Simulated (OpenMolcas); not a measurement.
Multiconfigurational calculation, with input and output: V⁴⁺

- system: V⁴⁺, among 6 point charges of −2 e at 1.74 Å, tetragonal octahedron (D4h), axial distortion 1.12, whose field is part of the energies.
- method: state-averaged CASSCF, active space 1 electron in the shell 3d, basis ANO-RCC-VDZP, DKH2 scalar Hamiltonian, spin-orbit coupling by RASSI with atomic mean-field integrals (OpenMolcas)

Input file:
```
&GATEWAY
Coord
1

V 0.0 0.0 0.0
Basis=ANO-RCC-VDZP
Group=XYZ
NoMove
AngMom=0.0 0.0 0.0
AMFI
XField
3 Angstrom 0
1.740000 0.000000 0.000000 -2.000000
0.000000 1.740000 0.000000 -2.000000
0.000000 0.000000 1.948800 -2.000000
&SEWARD
&RASSCF
FileOrb=start.orb
Symmetry=1
Spin=2
nActEl=1 0 0
Inactive=3 6
Ras2=5 0
CIRoot=5 5 1
SDav=5
CIMx=300
Iter=120 100
PrWF=0.3
OrbListing=Nothing
MaxOrb=0
SupSym
1
10 4 5 6 7 8 11 12 13 14 15
0
>>> COPY $Project.JobIph JOB001
&RASSI
NrOfJobIphs=1 5
1 2 3 4 5
IphNames
JOB001
EJob
SpinOrbit
DIPRint=1.0
SOCoupling=1000.0
Subsets=2
Property=9
'ANGMOM' 1 'ANGMOM' 2 'ANGMOM' 3 'MLTPL  1' 1 'MLTPL  1' 2 'MLTPL  1' 3
'AMFI' 1 'AMFI' 2 'AMFI' 3
SOProperty=3
'ANGMOM' 1 'ANGMOM' 2 'ANGMOM' 3
```

The file start.orb holds starting orbitals from an earlier step. A driver script formed the levels outside the program, from RASSI's spin-orbit matrix and the active-space energies, averaged over the components of each term or state.

Hardware: 1 CPU thread, shared host.

Log (extracts):
```
--- SEWARD ---
Basis set label: V.ANO-RCC...5S4P2D1F.

      Electronic valence basis set:
      ------------------
      Associated Effective Charge  23.000000 au
      Associated Actual Charge     23.000000 au
      Nuclear Model: Point charge

      Shell  nPrim  nBasis  Cartesian Spherical Contaminant
         s      21       5        X
         p      15       4        X
         d      10       2                 X
         f       6       1                 X
                  Relativistic Douglas-Kroll-Hess integrals:
                    - DKH order of Hamiltonian: 2
                    - DKH order of Properties : 0
                  Atomic mean-field integrals
--- RASSCF ---
Wave function specifications:
      -----------------------------

      Number of closed shell electrons          18
      Number of electrons in active shells       1
      Max number of holes in RAS1 space          0
      Max nr of electrons in RAS3 space          0
      Number of inactive orbitals                9
      Number of active orbitals                  5
      Number of secondary orbitals              20
      Spin quantum number                      0.5
      State symmetry                             1
Orbital specifications:
      -----------------------

      Symmetry species                           1   2
                                                ag  au
      Frozen orbitals                            0   0
      Inactive orbitals                          3   6
      Active orbitals                            5   0
      RAS1 orbitals                              0   0
      RAS2 orbitals                              5   0
      RAS3 orbitals                              0   0
      Secondary orbitals                         7  13
      Deleted orbitals                           0   0
      Number of basis functions                 15  19
      Number of CSFs                             5
      Number of root(s) required                 5
      Iter CI   SX   CI       RASSCF       Energy    max ROT     max BLB   max BLB  Level Ln srch  Step   QN
          iter iter root      energy       change     param      element    value   shift minimum  type update
 Nr of preliminary CI iterations:   1
        1   1    7    0  -958.50442496    0.00E+00  -3.75E-01*   5  11 2 -5.42E-01*  0.00   0.00    SX    NO
        2   1    6    0  -958.76190248   -2.57E-01*  9.47E-02    6  12 2  9.15E-02*  0.00   0.00    SX    NO
        3   1    5    0  -958.76548993   -3.59E-03* -7.30E-02    5  11 2 -1.78E-02*  0.00   0.00    SX    NO
        4   1    5    0  -958.76641011   -9.20E-04*  4.71E-02    6  12 2  1.07E-02*  0.00   0.00    SX    NO
        5   1    5    0  -958.76665459   -2.44E-04* -1.79E-02    4  10 2 -6.05E-03*  0.00   0.60    LS   YES
        6   1    4    0  -958.76686154   -2.07E-04* -1.95E-03    6  12 2  4.08E-04*  0.00   1.06    QN   YES
        7   1    4    0  -958.76686293   -1.39E-06* -5.20E-04    6  13 1  1.18E-04*  0.00   0.82    QN   YES
        8   1    3    0  -958.76686304   -1.10E-07*  1.14E-04    4  11 1 -1.63E-05   0.00   0.92    QN   YES
        9   1    3    0  -958.76686304   -1.87E-09  -2.97E-05    4  11 1  5.12E-06   0.00   0.82    QN   YES
      Convergence after  9 iterations
       10   1    3    0  -958.76686304   -1.56E-10  -2.97E-05    6  13 1  9.44E-07   0.00   0.82    QN   YES
      Natural orbitals and occupation numbers for root  1
      sym 1:  -0.000000   0.000000  -0.000000   1.000000   0.000000
      Natural orbitals and occupation numbers for root  2
      sym 1:  -0.000000   1.000000   0.000000   0.000000   0.000000
      Natural orbitals and occupation numbers for root  3
      sym 1:   1.000000  -0.000000   0.000000   0.000000   0.000000
::    RASSCF root number  1 Total energy:   -958.78376272
::    RASSCF root number  2 Total energy:   -958.78376272
::    RASSCF root number  3 Total energy:   -958.76909417
::    RASSCF root number  4 Total energy:   -958.76273585
::    RASSCF root number  5 Total energy:   -958.73495973
--- RASSI ---
SPIN-FREE ENERGIES:
  (Shifted by EMIN (a.u.) =       -958.7837627229)

 SF State       Relative EMIN(au)   Rel lowest level(eV)    D:o, cm**(-1)      L_eff

     1             0.0000000000        0.0000000000              0.0000         2.0
     2             0.0000000000        0.0000000000              0.0000         2.0
     3             0.0146685493        0.3991515619           3219.3745         2.0
     4             0.0210268731        0.5721703659           4614.8652         2.0
     5             0.0488029884        1.3279969663          10711.0179         2.0
     Dipole printing threshold changed to   1.00000000E+00
Eigenvalues of complex Hamiltonian:
   -----------------------------------
  (Shifted by EMIN (a.u.) =       -958.7837627229)

 SO State       Relative EMIN(au)   Rel lowest level(eV)    D:o, cm**(-1)     J-value

     1            -0.0006157106        0.0000000000              0.0000         1.8
     2            -0.0006157106        0.0000000000              0.0000         1.8
     3             0.0004787531        0.0297818763            240.2070         1.9
     4             0.0004787531        0.0297818763            240.2070         1.9
     5             0.0146762224        0.4161146955           3356.1914         1.2
     6             0.0146762224        0.4161146955           3356.1914         1.2
     7             0.0211088928        0.5911565753           4767.9993         2.2
     8             0.0211088928        0.5911565753           4767.9993         2.2
     9             0.0488502531        1.3460374463          10856.5242         1.2
    10             0.0488502531        1.3460374463          10856.5242         1.2
Weights of the five most important spin-orbit-free states for each spin-orbit state.

 SO State  Total energy (au)           Spin-free states, spin, and weights
 -------------------------------------------------------------------------------------------------------
    1        -0.000616       2 0.5  0.4981    1 0.5  0.4981    4 0.5  0.0038    5 0.5  0.0000    3 0.5  0.0000
    2        -0.000616       2 0.5  0.4981    1 0.5  0.4981    4 0.5  0.0038    5 0.5  0.0000    3 0.5  0.0000
    3         0.000479       2 0.5  0.4984    1 0.5  0.4984    3 0.5  0.0030    5 0.5  0.0003    4 0.5  0.0000
    4         0.000479       2 0.5  0.4984    1 0.5  0.4984    3 0.5  0.0030    5 0.5  0.0003    4 0.5  0.0000
    5         0.014676       3 0.5  0.9960    2 0.5  0.0015    1 0.5  0.0015    5 0.5  0.0010    4 0.5  0.0000
    6         0.014676       3 0.5  0.9960    2 0.5  0.0015    1 0.5  0.0015    5 0.5  0.0010    4 0.5  0.0000
    7         0.021109       4 0.5  0.9962    2 0.5  0.0019    1 0.5  0.0019    5 0.5  0.0000    3 0.5  0.0000
    8         0.021109       4 0.5  0.9962    2 0.5  0.0019    1 0.5  0.0019    5 0.5  0.0000    3 0.5  0.0000
    9         0.048850       5 0.5  0.9987    3 0.5  0.0010    2 0.5  0.0001    1 0.5  0.0001    4 0.5  0.0000
   10         0.048850       5 0.5  0.9987    3 0.5  0.0010    2 0.5  0.0001    1 0.5  0.0001    4 0.5  0.0000
 -------------------------------------------------------------------------------------------------------
```

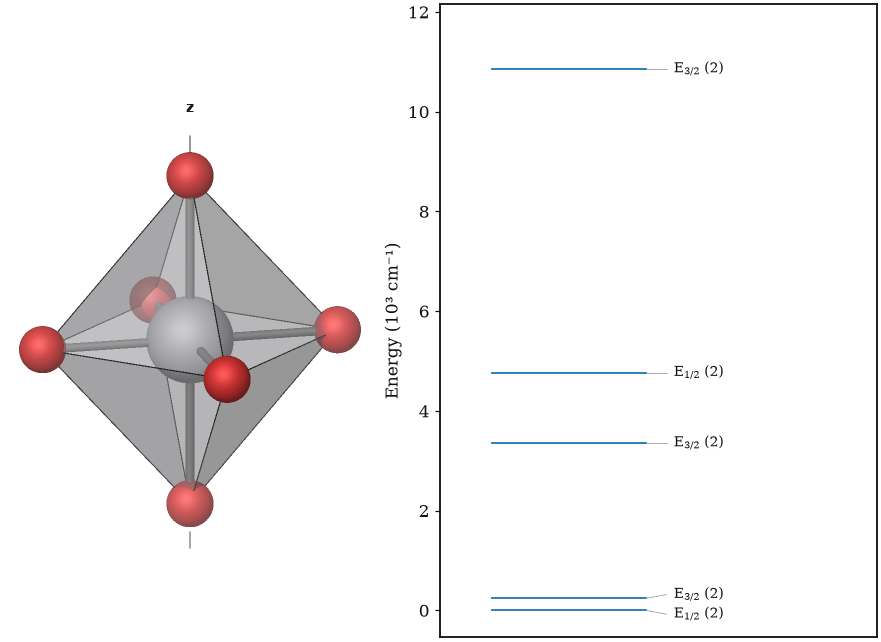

Fig. 1: V⁴⁺ (3d) among 6 point charges of −2 e at 1.74 Å, arranged as: tetragonal octahedron (D4h), axial distortion 1.12, with its levels. Labels give the representation in O, Td, D4 or D3 as the site allows (double group for half-integer spin) where it could be assigned and, in brackets, the degeneracy; spin-free states, where drawn, share the zero of the spin-orbit levels. The ground level is E₁/₂, a Kramers doublet, 100 % from states of spin multiplicity 2. Its principal g values are 0.01, 0.29 and 0.29, easy-plane. The next level lies at 240 cm⁻¹ (E₃/₂).

Results in brief:

| quantity | value |
| --- | --- |
| outcome | converged |
| energy of the lowest spin-free term | −958.78376 hartree |
| energy of the lowest spin-orbit level | −958.78438 hartree |
| largest spread among components of a term | 0.0 cm⁻¹ |
| wall time | 0.93 s |

Remarks:

Limits: point charges lack covalency, field too small at true ligand charges.
